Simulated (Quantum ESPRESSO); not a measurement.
# Structure of LiScMo₃O₈

LiScMo₃O₈, trigonal, space group P3m1 (No. 156), with a = 5.661 Å and c = 4.882 Å. This is the relaxed structure, by LDA in Quantum ESPRESSO.

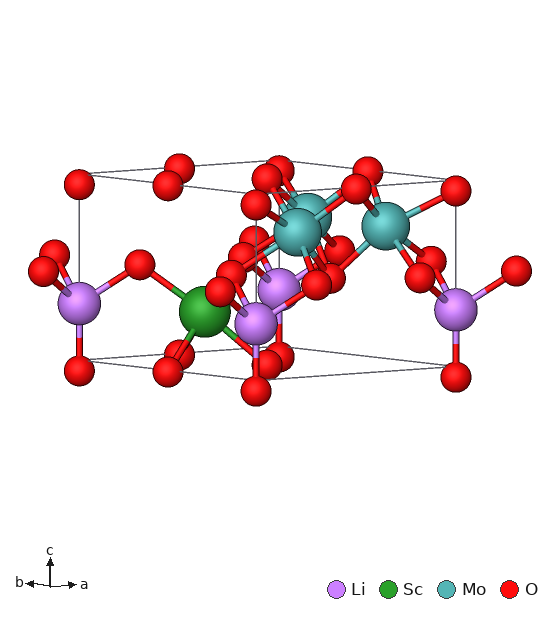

Thin lines mark the conventional cell. Atoms beyond the cell are drawn where they complete the neighbours of those inside.

**How many O atoms surround each Li, and how far away?** Four O, one at 1.76 Å and three at 1.89 Å.

**How many O atoms surround each Sc, and how are they arranged?** Six O, at the corners of an octahedron, 2.08–2.12 Å away.

**How many O atoms surround each Mo, and how are they arranged?** Six O, at the corners of a distorted octahedron, 1.96–2.06 Å away.

Run time: 7.9 min on 8 MPI ranks of Intel Xeon Platinum 8375C at 2.90GHz (Ice Lake), shared host (Quantum ESPRESSO's pw.x, cell relaxation, LDA, LiScMo3O8, 13 atoms, k-mesh 6×6×6, cutoff 612.3 eV).

[This study's Quantum ESPRESSO runs used version 7.5.]
